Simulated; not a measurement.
**Hf7O17: geometry relaxation (part 1 of 4)**

Hf7O17 (defect cell, 24 atoms in the cell), computed with DFT PBE, scalar-relativistic, plane waves, PAW, no spin polarisation.

The structure derives from a Materials Project entry. It belongs to a series of runs on one base structure; here: O on a Hf site (a), charge +0, atoms relaxed at the host's cell. Figures and captions count atoms from 1; the log counts them from 0 in places.

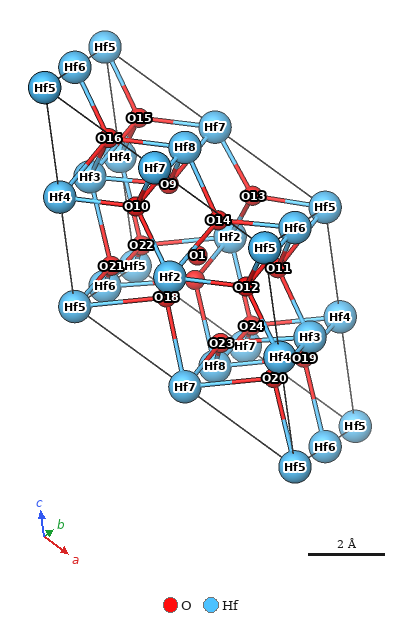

The structure as given in the input (ball-and-stick view of the cell of the calculation, seen slightly off an axis; atoms are numbered from 1 in the order of the input). An atom can appear more than once, as a periodic image.

**Input file**
```yaml
crystal:
  lattice:
    - [7.2086095624, 0.0, 0.0]
    - [0.0, 7.2086095624, 0.0]
    - [-3.6043047812, -3.6043047812, 5.2639672426]
  atoms:
    - { symbol: O, position: [0.4877117055, 0.5034458075, 0.49723346] }
    - { symbol: Hf, position: [0.5, 0.0, 0.5] }
    - { symbol: Hf, position: [0.0, 0.5, 0.5] }
    - { symbol: Hf, position: [0.0, 0.0, 0.5] }
    - { symbol: Hf, position: [0.0, 0.0, 0.0] }
    - { symbol: Hf, position: [0.0, 0.5, 0.0] }
    - { symbol: Hf, position: [0.5, 0.0, 0.0] }
    - { symbol: Hf, position: [0.5, 0.5, 0.0] }
    - { symbol: O, position: [0.354220621, 0.6172884653, 0.7044221125] }
    - { symbol: O, position: [0.3466260481, 0.0966260481, 0.6932520961] }
    - { symbol: O, position: [0.8542102743, 0.5928828395, 0.6906307532] }
    - { symbol: O, position: [0.8466260481, 0.0966260481, 0.6932520961] }
    - { symbol: O, position: [0.6713168801, 0.9111886637, 0.8286577124] }
    - { symbol: O, position: [0.6483600282, 0.4059383229, 0.7934034351] }
    - { symbol: O, position: [0.1533739519, 0.9033739519, 0.8067479039] }
    - { symbol: O, position: [0.1533739519, 0.4033739519, 0.8067479039] }
    - { symbol: O, position: [0.4045288688, 0.6620540811, 0.2952485783] }
    - { symbol: O, position: [0.4136647693, 0.16157383, 0.314955184] }
    - { symbol: O, position: [0.9033739519, 0.6533739519, 0.3067479039] }
    - { symbol: O, position: [0.9033739519, 0.1533739519, 0.3067479039] }
    - { symbol: O, position: [0.0975772447, 0.3438858764, 0.1938893289] }
    - { symbol: O, position: [0.0966260481, 0.8466260481, 0.1932520961] }
    - { symbol: O, position: [0.5918913562, 0.3575959749, 0.2008528476] }
    - { symbol: O, position: [0.5966260481, 0.8466260481, 0.1932520961] }
  host:
    lattice:
      - [3.6043047812, 0.0, 0.0]
      - [0.0, 3.6043047812, 0.0]
      - [0.0, 0.0, 5.2639672426]
    atoms:
      - { symbol: Hf, position: [0.5, 0.5, 0.5] }
      - { symbol: Hf, position: [0.0, 0.0, 0.0] }
      - { symbol: O, position: [0.0, 0.5, 0.6932520961] }
      - { symbol: O, position: [0.5, 0.0, 0.8067479039] }
      - { symbol: O, position: [0.5, 0.0, 0.3067479039] }
      - { symbol: O, position: [0.0, 0.5, 0.1932520961] }
basis:
  ecutwfc: 420
  xc_grid: 2
kpoints:
  mp_grid: { grid: [2, 2, 2], shift: [0.0, 0.0, 0.0] }
hamiltonian:
  xc: pbe
scf:
  occupations: { method: gaussian, width: 0.01 }
output:
  forces: true
  stress: false
  eigenvalues: true
  charged_corrections: { defect_position: [0.5, 0.5, 0.5] }
  write_density: true
  write_potential: true
  elf: true
  volumetric_format: npy
relax:
  adjacent_minimum: "off"
  f_tol: 0.025
  max_steps: 45
```

Run on 4 threads of Intel Xeon (Sapphire Rapids), 192 GiB of memory available, shared host.

Launched with:
```bash
dft run input.yaml --threads 4 --pin off --max-ram 10240MiB --backend cpu --events-out ev --progress --plain --runs-dir out
```

**Output**
```
Engine: dft, x86_64-unknown-linux-gnu
Pseudopotentials: kind: paw
Pseudopotential: O, paw, valence charge 6, recommended cutoff 420 eV (normal), O.paw
Pseudopotential: Hf, paw, valence charge 26, recommended cutoff 420 eV (normal), Hf.paw
Functional definition: PBE
  parameter kappa = 0.804
  parameter beta = 0.06672455060314922
  exchange = pbe_x(kappa = kappa, mu = beta*pi^2/3)
  correlation = pbe_c(beta = beta)
Crystal: 24 atoms, lattice volume = 273.537 Å³
Basis set: ecut = 420 eV, 5297 PW (Γ), exchange–correlation on 100×100×100 points (8 copies of the dense FFT grid, shifted against one another)
Bands: 171, of which v1, the nominal top of the filled ones, is band 142 counted from 1 (141 counted from 0)
Symmetry: 1 space group operations
Space group: P1 (ITA 1), of the structure as read, at distance tolerance 6.5e-5 Å
k-points: 8
Non-local potential: O, projectors of the file, l = 0: 2, l = 1: 2, l = 2: 1
Non-local potential: Hf, projectors of the file, l = 0: 3, l = 1: 2, l = 2: 2, l = 3: 3
PAW form: soft (Blöchl's): semilocal exchange-correlation on the pseudo side does not see the compensation charge
PAW one-centre angular grid: O, 110 points (default); XC on 64 Gauss nodes
PAW one-centre angular grid: Hf, 590 points (default); XC on 64 Gauss nodes
Initial density: superposition of atomic densities (neutral atoms: chi_scale 0, normalization atom), corrected by the library's trained network
Initial wavefunctions: pseudopotential atomic-orbital guess
Functional: x = pbe(κ = 0.804, μ = 0.2195149727645171), c = pbe(β = 0.06672455060314922)
SCF iter   1: F=—  HF=-119717.134154 eV  |F-HF|=—  |Δ(HF+E_count)|=         —  Δρ=2.37e-2  dr2=2.08e0  ethr=1.77e-3  ⟨swp⟩=5.1  Hψ=4053  notcnv=0  defer=121
preconditioner: auto → Resta (q_TF=auto, 2.745 Å⁻¹)  ε∞=5.6  [insulator: Δε(μ)=0.404 eV  Ē_g=17.161 eV  σ=0.010 eV  W_gap=1.00  n_scr=104 (ndim 8)  ℏωp=36.9 eV  f_vac=0.067  D(μ)=0.00/eV (n_scr^D=0)  ε∞_Penn≈5.6]
SCF iter   2: F=—  HF=-119717.820339 eV  |F-HF|=—  |Δ(HF+E_count)|=   6.86e-1  Δρ=6.32e-2  dr2=1.36e1  ethr=7.31e-4  ⟨swp⟩=3.0  Hψ=2547  notcnv=0  defer=174  recentre
preconditioner: auto → LDOS  [metal: Δε(μ)=0.005 eV  Ē_g=17.128 eV  σ=0.010 eV  W_gap=0.28  n_scr=104 (ndim 8)  ℏωp=36.9 eV  f_vac=0.067  D(μ)=44.88/eV (n_scr^D=740)  β→1.0]
SCF iter   3: F=—  HF=-119717.011372 eV  |F-HF|=—  |Δ(HF+E_count)|=   8.09e-1  Δρ=1.14e-2  dr2=4.61e-1  ethr=7.31e-4  ⟨swp⟩=3.0  Hψ=2147  notcnv=0  defer=174
SCF iter   4: F=—  HF=-119716.971977 eV  |F-HF|=—  |Δ(HF+E_count)|=   3.94e-2  Δρ=2.87e-3  dr2=2.66e-2  ethr=1.62e-4  ⟨swp⟩=2.0  Hψ=1619  notcnv=0  defer=188
SCF iter   5: F=—  HF=-119716.970719 eV  |F-HF|=—  |Δ(HF+E_count)|=   1.26e-3  Δρ=7.54e-4  dr2=1.50e-3  ethr=9.36e-6  ⟨swp⟩=2.2  Hψ=1405  notcnv=0  defer=188
SCF iter   6: F=—  HF=-119716.970169 eV  |F-HF|=—  |Δ(HF+E_count)|=   5.51e-4  Δρ=1.92e-4  dr2=7.45e-5  ethr=5.28e-7  ⟨swp⟩=2.0  Hψ=1584  notcnv=0  defer=188
SCF iter   7: F=-119716.970176 eV  HF=-119716.970190 eV  |F-HF|=1.38e-5  |Δ(HF+E_count)|=   2.16e-5  Δρ=6.21e-5  dr2=1.30e-5  ethr=5.50e-9  ⟨swp⟩=16.0  Hψ=14650  notcnv=0
SCF 1 converged in 7 iterations: F = -119716.970176 eV  dr2 = 1.30e-5
  greatest PAW one-centre occupation: 0.999 electrons in one spin orbital (limit 2), on the Hf atom at site 6 (counted from 0), in its partial waves of l = 0
relax step   1: F+E_penalty+E_count = -119716.97017637 eV  Δ(F+E_penalty+E_count) = +0.000e0 eV  max|allowed force component| = 1.329e0 eV/Å  Δτ_max = 0.0000 Å  (7 SCF iters, dr2 threshold 1.56e-5 eV, accepted)
Initial density: handed on by an earlier stage of this run
Initial wavefunctions: those handed on with the density
iter 1 solved again at ethr=9.23e-4 eV; its pass at ethr=3.10e-3 eV (dr2=2.62e0 eV) is discarded
SCF iter   1: F=—  HF=-119718.271623 eV  |F-HF|=—  |Δ(HF+E_count)|=         —  Δρ=3.14e-2  dr2=2.65e0  ethr=9.23e-4  ⟨swp⟩=1.5  Hψ=4453  notcnv=0  defer=186
preconditioner: auto → Resta (q_TF=auto, 2.745 Å⁻¹)  ε∞=5.6  [insulator: Δε(μ)=0.097 eV  Ē_g=17.200 eV  σ=0.010 eV  W_gap=1.00  n_scr=104 (ndim 8)  ℏωp=36.9 eV  f_vac=0.069  D(μ)=0.00/eV (n_scr^D=0)  ε∞_Penn≈5.6]
SCF iter   2: F=—  HF=-119718.423530 eV  |F-HF|=—  |Δ(HF+E_count)|=   1.52e-1  Δρ=4.45e-2  dr2=6.16e0  ethr=9.23e-4  ⟨swp⟩=3.1  Hψ=2174  notcnv=0  defer=186  recentre
SCF iter   3: F=—  HF=-119718.046117 eV  |F-HF|=—  |Δ(HF+E_count)|=   3.77e-1  Δρ=1.94e-2  dr2=1.00e0  ethr=9.23e-4  ⟨swp⟩=3.0  Hψ=2552  notcnv=0  defer=189
SCF iter   4: F=—  HF=-119717.960820 eV  |F-HF|=—  |Δ(HF+E_count)|=   8.53e-2  Δρ=7.15e-3  dr2=7.63e-2  ethr=3.53e-4  ⟨swp⟩=2.1  Hψ=1224  notcnv=0  defer=189
SCF iter   5: F=—  HF=-119717.951907 eV  |F-HF|=—  |Δ(HF+E_count)|=   8.91e-3  Δρ=3.10e-3  dr2=2.12e-2  ethr=2.68e-5  ⟨swp⟩=2.4  Hψ=1857  notcnv=0  defer=189
SCF iter   6: F=—  HF=-119717.950832 eV  |F-HF|=—  |Δ(HF+E_count)|=   1.07e-3  Δρ=1.46e-3  dr2=5.15e-3  ethr=7.46e-6  ⟨swp⟩=2.4  Hψ=1849  notcnv=0  defer=189
SCF iter   7: F=—  HF=-119717.950548 eV  |F-HF|=—  |Δ(HF+E_count)|=   2.84e-4  Δρ=7.06e-4  dr2=1.05e-3  ethr=1.81e-6  ⟨swp⟩=2.0  Hψ=1361  notcnv=0  defer=189
SCF iter   8: F=—  HF=-119717.950531 eV  |F-HF|=—  |Δ(HF+E_count)|=   1.67e-5  Δρ=2.59e-4  dr2=2.04e-4  ethr=3.71e-7  ⟨swp⟩=2.0  Hψ=1588  notcnv=0  defer=189
SCF iter   9: F=—  HF=-119717.950559 eV  |F-HF|=—  |Δ(HF+E_count)|=   2.75e-5  Δρ=2.63e-4  dr2=2.09e-4  ethr=7.20e-8  ⟨swp⟩=2.0  Hψ=2021  notcnv=0  defer=189
SCF iter  10: F=—  HF=-119717.950557 eV  |F-HF|=—  |Δ(HF+E_count)|=   2.03e-6  Δρ=1.36e-4  dr2=5.14e-5  ethr=3.52e-8  ⟨swp⟩=15.0  Hψ=12242  notcnv=0
SCF iter  11: F=-119717.950559 eV  HF=-119717.950563 eV  |F-HF|=3.80e-6  |Δ(HF+E_count)|=   6.59e-6  Δρ=6.28e-5  dr2=1.10e-5  ethr=1.81e-8  ⟨swp⟩=10.6  Hψ=12875  notcnv=0
SCF 2 converged in 11 iterations: F = -119717.950559 eV  dr2 = 1.10e-5
  greatest PAW one-centre occupation: 0.999 electrons in one spin orbital (limit 2), on the Hf atom at site 1 (counted from 0), in its partial waves of l = 0
relax step   2: F+E_penalty+E_count = -119717.95055949 eV  Δ(F+E_penalty+E_count) = -9.804e-1 eV  max|allowed force component| = 1.377e0 eV/Å  Δτ_max = 0.1957 Å  (11 SCF iters, dr2 threshold 1.00e-4 eV, accepted)
[... from here on the SCF iterations and repeated set-up lines of each step are left out, up to the last step ...]
SCF 3 converged in 11 iterations: F = -119718.899322 eV  dr2 = 1.66e-5
relax step   3: F+E_penalty+E_count = -119718.89932175 eV  Δ(F+E_penalty+E_count) = -9.488e-1 eV  max|allowed force component| = 1.346e0 eV/Å  Δτ_max = 0.2000 Å  (11 SCF iters, dr2 threshold 1.00e-4 eV, accepted)
SCF 4 converged in 10 iterations: F = -119719.405752 eV  dr2 = 2.57e-5
relax step   4: F+E_penalty+E_count = -119719.40575237 eV  Δ(F+E_penalty+E_count) = -5.064e-1 eV  max|allowed force component| = 9.125e-1 eV/Å  Δτ_max = 0.1782 Å  (10 SCF iters, dr2 threshold 1.00e-4 eV, accepted)
SCF 5 converged in 10 iterations: F = -119719.936424 eV  dr2 = 1.34e-5
relax step   5: F+E_penalty+E_count = -119719.93642369 eV  Δ(F+E_penalty+E_count) = -5.307e-1 eV  max|allowed force component| = 1.444e0 eV/Å  Δτ_max = 0.1605 Å  (10 SCF iters, dr2 threshold 1.00e-4 eV, accepted)
SCF 6 converged in 10 iterations: F = -119720.282306 eV  dr2 = 9.90e-6
relax step   6: F+E_penalty+E_count = -119720.28230648 eV  Δ(F+E_penalty+E_count) = -3.459e-1 eV  max|allowed force component| = 3.248e0 eV/Å  Δτ_max = 0.1955 Å  (10 SCF iters, dr2 threshold 1.00e-4 eV, accepted)
SCF 7 converged in 8 iterations: F = -119720.819816 eV  dr2 = 2.50e-5
relax step   7: F+E_penalty+E_count = -119720.81981601 eV  Δ(F+E_penalty+E_count) = -5.375e-1 eV  max|allowed force component| = 6.006e-1 eV/Å  Δτ_max = 0.2000 Å  (8 SCF iters, dr2 threshold 1.00e-4 eV, accepted)
SCF 8 converged in 10 iterations: F = -119720.522065 eV  dr2 = 1.20e-5
relax step   8: F+E_penalty+E_count = -119720.52206525 eV  Δ(F+E_penalty+E_count) = +2.978e-1 eV  max|allowed force component| = 2.225e0 eV/Å  Δτ_max = 0.1392 Å  (10 SCF iters, dr2 threshold 2.25e-5 eV, rejected (line search))
SCF 9 converged in 14 iterations: F = -119720.954577 eV  dr2 = 5.75e-8
relax step   9: F+E_penalty+E_count = -119720.95457729 eV  Δ(F+E_penalty+E_count) = -1.348e-1 eV  max|allowed force component| = 2.890e-1 eV/Å  Δτ_max = 0.0696 Å  (14 SCF iters, accepted)
SCF 10 converged in 11 iterations: F = -119720.975259 eV  dr2 = 3.21e-7
relax step  10: F+E_penalty+E_count = -119720.97525926 eV  Δ(F+E_penalty+E_count) = -2.068e-2 eV  max|allowed force component| = 1.634e-1 eV/Å  Δτ_max = 0.1000 Å  (11 SCF iters, dr2 threshold 5.22e-6 eV, accepted)
SCF 11 converged in 9 iterations: F = -119720.979758 eV  dr2 = 1.68e-6
relax step  11: F+E_penalty+E_count = -119720.97975839 eV  Δ(F+E_penalty+E_count) = -4.499e-3 eV  max|allowed force component| = 1.616e-1 eV/Å  Δτ_max = 0.0241 Å  (9 SCF iters, dr2 threshold 6.18e-6 eV, accepted)
SCF 12 converged in 10 iterations: F = -119721.026882 eV  dr2 = 6.40e-6
relax step  12: F+E_penalty+E_count = -119721.02688167 eV  Δ(F+E_penalty+E_count) = -4.712e-2 eV  max|allowed force component| = 2.995e-1 eV/Å  Δτ_max = 0.1834 Å  (10 SCF iters, dr2 threshold 8.35e-6 eV, accepted)
SCF 13 converged in 10 iterations: F = -119721.044962 eV  dr2 = 1.10e-5
relax step  13: F+E_penalty+E_count = -119721.04496203 eV  Δ(F+E_penalty+E_count) = -1.808e-2 eV  max|allowed force component| = 8.229e-1 eV/Å  Δτ_max = 0.1949 Å  (10 SCF iters, dr2 threshold 8.77e-5 eV, accepted)
SCF 14 converged in 10 iterations: F = -119721.333000 eV  dr2 = 3.63e-6
relax step  14: F+E_penalty+E_count = -119721.33299990 eV  Δ(F+E_penalty+E_count) = -2.880e-1 eV  max|allowed force component| = 9.813e-1 eV/Å  Δτ_max = 0.2000 Å  (10 SCF iters, dr2 threshold 1.00e-4 eV, accepted)
SCF 15 converged in 9 iterations: F = -119721.457803 eV  dr2 = 6.62e-6
relax step  15: F+E_penalty+E_count = -119721.45780318 eV  Δ(F+E_penalty+E_count) = -1.248e-1 eV  max|allowed force component| = 9.815e-1 eV/Å  Δτ_max = 0.1954 Å  (9 SCF iters, dr2 threshold 1.00e-4 eV, accepted)
SCF 16 converged in 10 iterations: F = -119721.620483 eV  dr2 = 1.56e-5
relax step  16: F+E_penalty+E_count = -119721.62048291 eV  Δ(F+E_penalty+E_count) = -1.627e-1 eV  max|allowed force component| = 4.772e-1 eV/Å  Δτ_max = 0.2000 Å  (10 SCF iters, dr2 threshold 1.00e-4 eV, accepted)
SCF 17 converged in 8 iterations: F = -119721.657116 eV  dr2 = 2.16e-5
relax step  17: F+E_penalty+E_count = -119721.65711552 eV  Δ(F+E_penalty+E_count) = -3.663e-2 eV  max|allowed force component| = 3.620e-1 eV/Å  Δτ_max = 0.0871 Å  (8 SCF iters, dr2 threshold 5.38e-5 eV, accepted)
SCF 18 converged in 7 iterations: F = -119721.680025 eV  dr2 = 1.75e-5
relax step  18: F+E_penalty+E_count = -119721.68002474 eV  Δ(F+E_penalty+E_count) = -2.291e-2 eV  max|allowed force component| = 3.981e-1 eV/Å  Δτ_max = 0.0792 Å  (7 SCF iters, dr2 threshold 3.10e-5 eV, accepted)
SCF 19 converged in 8 iterations: F = -119721.699344 eV  dr2 = 5.81e-6
relax step  19: F+E_penalty+E_count = -119721.69934386 eV  Δ(F+E_penalty+E_count) = -1.932e-2 eV  max|allowed force component| = 2.455e-1 eV/Å  Δτ_max = 0.0385 Å  (8 SCF iters, dr2 threshold 9.12e-5 eV, accepted)
SCF 20 converged in 9 iterations: F = -119721.721680 eV  dr2 = 2.24e-5
relax step  20: F+E_penalty+E_count = -119721.72167978 eV  Δ(F+E_penalty+E_count) = -2.234e-2 eV  max|allowed force component| = 1.806e-1 eV/Å  Δτ_max = 0.0746 Å  (9 SCF iters, dr2 threshold 2.29e-5 eV, accepted)
SCF 21 converged in 10 iterations: F = -119721.742648 eV  dr2 = 7.72e-6
relax step  21: F+E_penalty+E_count = -119721.74264786 eV  Δ(F+E_penalty+E_count) = -2.097e-2 eV  max|allowed force component| = 4.005e-1 eV/Å  Δτ_max = 0.1143 Å  (10 SCF iters, dr2 threshold 1.24e-5 eV, accepted)
SCF 22 converged in 9 iterations: F = -119721.762783 eV  dr2 = 2.45e-5
relax step  22: F+E_penalty+E_count = -119721.76278297 eV  Δ(F+E_penalty+E_count) = -2.014e-2 eV  max|allowed force component| = 2.675e-1 eV/Å  Δτ_max = 0.0423 Å  (9 SCF iters, dr2 threshold 8.68e-5 eV, accepted)
SCF 23 converged in 11 iterations: F = -119721.738704 eV  dr2 = 1.18e-6
relax step  23: F+E_penalty+E_count = -119721.73870352 eV  Δ(F+E_penalty+E_count) = +2.408e-2 eV  max|allowed force component| = 4.596e-1 eV/Å  Δτ_max = 0.2000 Å  (11 SCF iters, dr2 threshold 3.19e-5 eV, rejected (line search))
SCF 24 converged in 13 iterations: F = -119721.777979 eV  dr2 = 6.48e-8
relax step  24: F+E_penalty+E_count = -119721.77797856 eV  Δ(F+E_penalty+E_count) = -1.520e-2 eV  max|allowed force component| = 9.027e-2 eV/Å  Δτ_max = 0.0594 Å  (13 SCF iters, accepted)
SCF 25 converged in 9 iterations: F = -119721.767448 eV  dr2 = 6.86e-7
relax step  25: F+E_penalty+E_count = -119721.76744833 eV  Δ(F+E_penalty+E_count) = +1.053e-2 eV  max|allowed force component| = 4.336e-1 eV/Å  Δτ_max = 0.0351 Å  (9 SCF iters, dr2 threshold 9.28e-7 eV, rejected (line search))
SCF 26 converged in 11 iterations: F = -119721.782041 eV  dr2 = 2.46e-8
relax step  26: F+E_penalty+E_count = -119721.78204140 eV  Δ(F+E_penalty+E_count) = -4.063e-3 eV  max|allowed force component| = 5.488e-2 eV/Å  Δτ_max = 0.0171 Å  (11 SCF iters, accepted)
SCF 27 converged in 10 iterations: F = -119721.783021 eV  dr2 = 3.43e-8
relax step  27: F+E_penalty+E_count = -119721.78302085 eV  Δ(F+E_penalty+E_count) = -9.795e-4 eV  max|allowed force component| = 4.762e-2 eV/Å  Δτ_max = 0.0194 Å  (10 SCF iters, accepted)
SCF 28 converged in 8 iterations: F = -119721.782605 eV  dr2 = 4.62e-7
relax step  28: F+E_penalty+E_count = -119721.78260484 eV  Δ(F+E_penalty+E_count) = +4.160e-4 eV  max|allowed force component| = 6.603e-2 eV/Å  Δτ_max = 0.0183 Å  (8 SCF iters, dr2 threshold 8.38e-7 eV, rejected (line search))
SCF iter   1: F=—  HF=-119721.786122 eV  |F-HF|=—  |Δ(HF+E_count)|=         —  Δρ=2.48e-3  dr2=1.61e-2  ethr=4.00e-5  ⟨swp⟩=3.0  Hψ=2608  notcnv=0  defer=184
preconditioner: auto → Resta (q_TF=auto, 2.745 Å⁻¹)  ε∞=5.4  [insulator: Δε(μ)=0.365 eV  Ē_g=17.558 eV  σ=0.010 eV  W_gap=1.00  n_scr=104 (ndim 8)  ℏωp=36.9 eV  f_vac=0.063  D(μ)=0.00/eV (n_scr^D=0)  ε∞_Penn≈5.4]
SCF iter   2: F=—  HF=-119721.785830 eV  |F-HF|=—  |Δ(HF+E_count)|=   2.91e-4  Δρ=2.97e-3  dr2=2.25e-2  ethr=5.65e-6  ⟨swp⟩=2.0  Hψ=2528  notcnv=0  defer=184
SCF iter   3: F=—  HF=-119721.784241 eV  |F-HF|=—  |Δ(HF+E_count)|=   1.59e-3  Δρ=1.28e-3  dr2=4.03e-3  ethr=5.65e-6  ⟨swp⟩=2.0  Hψ=2029  notcnv=0  defer=184
SCF iter   4: F=—  HF=-119721.783929 eV  |F-HF|=—  |Δ(HF+E_count)|=   3.12e-4  Δρ=5.98e-4  dr2=8.01e-4  ethr=1.42e-6  ⟨swp⟩=2.0  Hψ=1734  notcnv=0  defer=184
SCF iter   5: F=—  HF=-119721.783808 eV  |F-HF|=—  |Δ(HF+E_count)|=   1.20e-4  Δρ=1.59e-4  dr2=6.67e-5  ethr=2.82e-7  ⟨swp⟩=2.0  Hψ=2051  notcnv=0  defer=184
SCF iter   6: F=—  HF=-119721.783448 eV  |F-HF|=—  |Δ(HF+E_count)|=   3.61e-4  Δρ=1.02e-4  dr2=1.76e-5  ethr=2.35e-8  ⟨swp⟩=2.0  Hψ=2093  notcnv=0  defer=184
SCF iter   7: F=—  HF=-119721.783448 eV  |F-HF|=—  |Δ(HF+E_count)|=   5.84e-7  Δρ=2.70e-5  dr2=1.45e-6  ethr=6.20e-9  ⟨swp⟩=2.0  Hψ=2091  notcnv=0  defer=184
SCF iter   8: F=—  HF=-119721.783449 eV  |F-HF|=—  |Δ(HF+E_count)|=   4.13e-7  Δρ=1.33e-5  dr2=4.03e-7  ethr=5.11e-10  ⟨swp⟩=2.0  Hψ=2096  notcnv=0  defer=184
SCF iter   9: F=-119721.783449 eV  HF=-119721.783449 eV  |F-HF|=1.51e-8  |Δ(HF+E_count)|=   1.83e-7  Δρ=4.98e-6  dr2=7.15e-8  ethr=3.52e-11  ⟨swp⟩=11.9  Hψ=11056  notcnv=0
SCF 29 converged in 9 iterations: F = -119721.783449 eV  dr2 = 7.15e-8
relax step  29: F+E_penalty+E_count = -119721.78344878 eV  Δ(F+E_penalty+E_count) = -4.279e-4 eV  max|allowed force component| = 1.773e-2 eV/Å  Δτ_max = 0.0076 Å  (9 SCF iters, accepted)
```

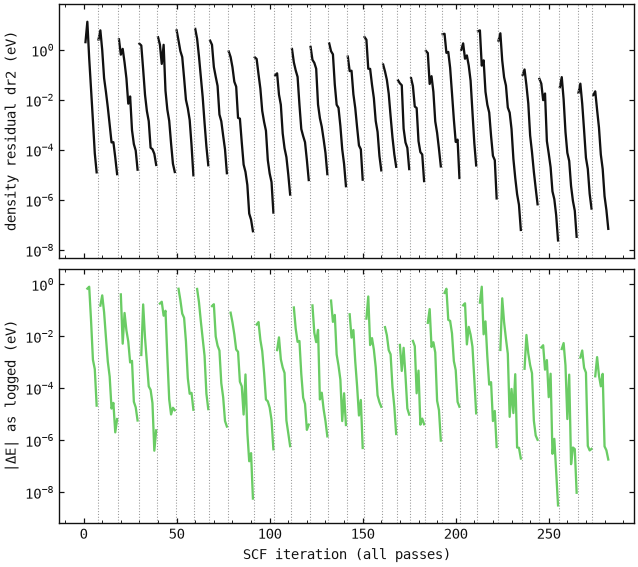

Convergence of the self-consistent field: density residual dr2 and size of the energy change against the SCF iteration. The dotted lines part the SCF passes of the relaxation: geometry steps, rejected trials and re-solves on a re-selected basis. The 29 passes take 7 to 14 iterations each, 282 in all.

Timing: the PBE relaxation behind this (24 atoms in its input) took 5.1 min on 4 threads of Intel Xeon Platinum 8488C (Sapphire Rapids). The machine was shared with other jobs. The program was a development build.
